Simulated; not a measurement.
# CuCH₃ (singlet): correlated methods under varied settings at distance Cu1–C2 = 2.585 Å

What do other methods and options give for CuCH₃ (singlet) at this geometry, and how long do they take?

Program: an electronic-structure code, Gaussian basis. Level of theory: the settings change from run to run. These are calculated values, not measurements.

17 further runs of the same task are left out: 17 that didn't finish.

## Step 1: The system

The geometry derives from a PBE0/def2-TZVP stationary point (not a proven minimum). One bond is set to the value named and the two fragments are kept rigid.

5 atoms, charge 0, spin multiplicity 1.

Atoms are counted from 1 here; the program's logs count them from 0.

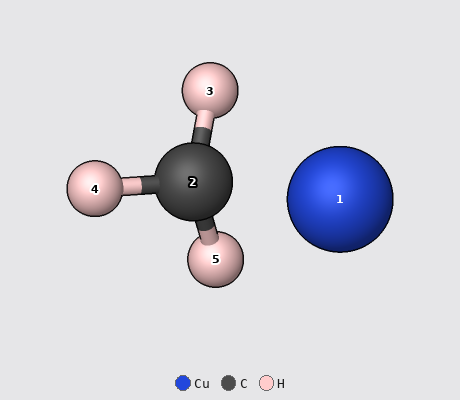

The structure; copper blue, carbon dark grey, hydrogen pink; atoms are numbered from 1 in the order of the file.

## Step 2: HF/6-31G*

in.yaml

```yaml
crystal:
  periodic: [false, false, false]
  atoms:
    - {symbol: Cu, position_ang: [-0.508042, 0.003920, 0.003119]}
    - {symbol: C, position_ang: [2.076832, -0.016024, -0.012752]}
    - {symbol: H, position_ang: [2.419391, -1.052169, -0.009762]}
    - {symbol: H, position_ang: [2.436833, 0.502401, 0.877520]}
    - {symbol: H, position_ang: [2.425775, 0.493581, -0.912469]}
basis:
  gaussian: {orbitals: "6-31G*"}
magnetization: {spin_polarized: false}
hamiltonian: {xc: hf}
output: {orbitals: {seedname: orbitals}}
```

On the command line:

```
dft run in.yaml --threads 1 --pin off --events-out ev --progress --plain --max-ram 2393MiB
```

The log of the run:

```text
Functional definition: HF
  name "HF"
  cite "Fock, Z. Phys. 61, 126 (1930) doi:10.1007/BF01340294"
  parent pbe
  exchange = exact_x
  correlation = 0
564 factors; integrals over basis functions are off by at most 6.3e-4 eV
mean field evaluation 1: about -45660.3305 eV, gradient 5.8e1 eV
mean field evaluation 2: about -45660.3399 eV, gradient 5.8e1 eV
mean field evaluation 4: about -45664.3229 eV, gradient 2.5e0 eV
mean field evaluation 8: about -45664.3979 eV, gradient 2.1e-1 eV
mean field evaluation 16: about -45655.9692 eV, gradient 6.7e1 eV
mean field -45664.39831088 eV, -1678.1356854840 hartree, gradient 2.7e-5 eV, S^2 0.000000; 0 other end points of the search recorded, 0 dependent functions left out
reference -45664.39831088 eV, -1678.1356854840 hartree; 19, 19 occupied and 38, 38 virtual orbitals, 564 factors
Total energy: -45664.39831088 eV, -1678.1356854840 hartree
```

Wall time 0.57 s (1 thread of Arm Neoverse V1, shared host).

## Step 3: HF/STO-3G

Changes to in.yaml since step 2:

```diff
@@ -9,5 +9,6 @@
 basis:
-  gaussian: {orbitals: "6-31G*"}
-magnetization: {spin_polarized: false}
+  gaussian: {orbitals: STO-3G}
+magnetization: {spin_polarized: true, initial_magnetization: 0}
 hamiltonian: {xc: hf}
+scf: {lower_state_search: off}
 output: {orbitals: {seedname: orbitals}}
```

The command is unchanged.

The log of the run:

```text
Functional definition: HF
  name "HF"
  cite "Fock, Z. Phys. 61, 126 (1930) doi:10.1007/BF01340294"
  parent pbe
  exchange = exact_x
  correlation = 0
these checks for a lower state are left out or cut short: stability, starts, cluster_reference, orbital_swaps, neighbouring_geometries, increment
254 factors; integrals over basis functions are off by at most 3.8e-4 eV
mean field evaluation 1: about -44843.0899 eV, gradient 4.9e1 eV
mean field evaluation 2: about -44846.5049 eV, gradient 4.9e1 eV
mean field evaluation 4: about -45097.5754 eV, gradient 3.8e1 eV
mean field evaluation 8: about -45151.6803 eV, gradient 3.7e0 eV
mean field evaluation 16: about -45153.6987 eV, gradient 6.6e-2 eV
mean field evaluation 32: about -45154.3930 eV, gradient 2.4e-1 eV
a density is far from that of the atoms, so the factors are made again for it
264 factors; integrals over basis functions are off by at most 2.5e-5 eV
mean field -45154.39408331 eV, -1659.3933758139 hartree, gradient 3.2e-6 eV, S^2 0.000000; 0 other end points of the search recorded, 0 dependent functions left out
reference -45154.39408331 eV, -1659.3933758139 hartree; 19, 19 occupied and 7, 7 virtual orbitals, 264 factors
Total energy: -45154.39408331 eV, -1659.3933758139 hartree
Checks for a lower state left out: stability, starts, cluster_reference, orbital_swaps, neighbouring_geometries, increment
```

Wall time 0.27 s (1 thread of Arm Neoverse V1, shared host).

From the report: ⟨S²⟩ of the determinant 0.000 (pure singlet: 0.00).

## Step 4: CASCI(4,3)/STO-3G

Changes to in.yaml since step 3:

```diff
@@ -10,5 +10,3 @@
   gaussian: {orbitals: STO-3G}
-magnetization: {spin_polarized: true, initial_magnetization: 0}
-hamiltonian: {xc: hf}
-scf: {lower_state_search: off}
-output: {orbitals: {seedname: orbitals}}
+correlation: {active_space: {window: {electrons: 4, orbitals: 3}, fixed_orbitals: true}}
+scf: {lower_state_search: light}
```

Same command.

The log of the run:

```text
Functional definition: HF
  name "HF"
  cite "Fock, Z. Phys. 61, 126 (1930) doi:10.1007/BF01340294"
  parent pbe
  exchange = exact_x
  correlation = 0
254 factors; integrals over basis functions are off by at most 3.8e-4 eV
mean field evaluation 1: about -44843.0899 eV, gradient 6.9e1 eV
mean field evaluation 2: about -44846.5049 eV, gradient 6.9e1 eV
mean field evaluation 4: about -45097.5754 eV, gradient 5.4e1 eV
mean field evaluation 8: about -45151.6803 eV, gradient 5.2e0 eV
mean field evaluation 16: about -45153.6987 eV, gradient 9.3e-2 eV
mean field evaluation 32: about -45154.3941 eV, gradient 1.8e-2 eV
mean field evaluation 64: about -45154.1919 eV, gradient 3.3e-5 eV
mean field evaluation 96: about -45154.3807 eV, gradient 5.5e-1 eV
mean field evaluation 128: about -45154.3733 eV, gradient 1.9e0 eV
mean field evaluation 160: about -45154.3926 eV, gradient 1.3e-1 eV
mean field evaluation 192: about -45133.7829 eV, gradient 2.9e1 eV
mean field evaluation 224: about -45093.7516 eV, gradient 5.8e1 eV
mean field evaluation 256: about -45154.2245 eV, gradient 6.4e-1 eV
a density is far from that of the atoms, so the factors are made again for it
264 factors; integrals over basis functions are off by at most 2.5e-5 eV
mean field evaluation 288: about -45153.6987 eV, gradient 9.3e-2 eV
mean field evaluation 320: about -45154.3941 eV, gradient 1.2e-6 eV
mean field evaluation 352: about -45154.3874 eV, gradient 3.1e-1 eV
mean field evaluation 384: about -45154.3940 eV, gradient 3.8e-2 eV
mean field evaluation 416: about -45154.1916 eV, gradient 1.5e-1 eV
mean field evaluation 448: about -45123.9055 eV, gradient 3.7e1 eV
mean field evaluation 480: about -45143.5888 eV, gradient 1.6e1 eV
mean field evaluation 512: about -45154.1920 eV, gradient 4.1e-2 eV
mean field -45154.39408331 eV, -1659.3933758139 hartree, gradient 2.4e-6 eV, S^2 0.000000; 14 other end points of the search recorded, 0 dependent functions left out
reference -45154.39408331 eV, -1659.3933758139 hartree; 19, 19 occupied and 7, 7 virtual orbitals, 264 factors
state -45154.47129915 eV, -1659.3962134440 hartree
WARN: the results are in doubt because the space or a class takes a part of the degenerate orbitals at -8.6158 eV
Total energy: -45154.47129915 eV, -1659.3962134440 hartree
In doubt: the space or a class takes a part of the degenerate orbitals at -8.6158 eV
```

Wall time 1.8 s (1 thread of Arm Neoverse V1, shared host).

From the report: 9 determinants; active occupations 2.00, 1.98, 0.02. The program marks this result as in doubt; its last lines say why.

## Step 5: CISD/def2-SVP

Changes to in.yaml since step 4:

```diff
@@ -9,4 +9,4 @@
 basis:
-  gaussian: {orbitals: STO-3G}
-correlation: {active_space: {window: {electrons: 4, orbitals: 3}, fixed_orbitals: true}}
-scf: {lower_state_search: light}
+  gaussian: {orbitals: def2-SVP}
+correlation: {active_space: {ras: {orbitals: [9, 0, 41], electrons: 18, max_holes: 2, max_particles: 2}, fixed_orbitals: true}}
+scf: {lower_state_search: off}
```

The command is unchanged.

The log of the run:

```text
Functional definition: HF
  name "HF"
  cite "Fock, Z. Phys. 61, 126 (1930) doi:10.1007/BF01340294"
  parent pbe
  exchange = exact_x
  correlation = 0
these checks for a lower state are left out or cut short: stability, starts, cluster_reference, orbital_swaps, neighbouring_geometries, increment
652 factors; integrals over basis functions are off by at most 1.1e-3 eV
mean field evaluation 1: about -45662.5200 eV, gradient 4.9e1 eV
mean field evaluation 2: about -45662.5494 eV, gradient 4.9e1 eV
mean field evaluation 4: about -45666.5234 eV, gradient 2.3e0 eV
mean field evaluation 8: about -45666.5905 eV, gradient 1.9e-1 eV
mean field evaluation 16: about -45666.5909 eV, gradient 2.3e-6 eV
mean field -45666.59094746 eV, -1678.2162633922 hartree, gradient 2.3e-6 eV, S^2 0.000000; 0 other end points of the search recorded, 0 dependent functions left out
reference -45666.59094746 eV, -1678.2162633922 hartree; 19, 19 occupied and 41, 41 virtual orbitals, 652 factors
state -45677.44393154 eV, -1678.6151032005 hartree
Total energy: -45677.44393154 eV, -1678.6151032005 hartree
Checks for a lower state left out: stability, starts, cluster_reference, orbital_swaps, neighbouring_geometries, increment
```

It took 3.8 s on 1 thread of Arm Neoverse V1, shared host.

From the report: 98,548 determinants.

## Step 6: All runs side by side

 † marks a result that the program doubts.

```csv
level,correlated,functions,energy (eV),time
HF/6-31G*,,57,-45664.3983,0.57 s
HF/STO-3G,,26,-45154.3941,0.27 s
"CASCI(4,3)/STO-3G †",,26,-45154.4713,1.8 s
CISD/def2-SVP,outside noble gas,60,-45677.4439,3.8 s
```

## Step 7: Results

| quantity | value |
| --- | --- |
| runs | 4 |
| quickest | HF/STO-3G, 0.27 s |
| slowest | CISD/def2-SVP, 3.8 s |

What this shows: Total energies in different bases, with other cores or another treatment of relativity can't be set against each other. CISD/def2-SVP took 14 times as long as HF/STO-3G; the jobs differ in more than the method.
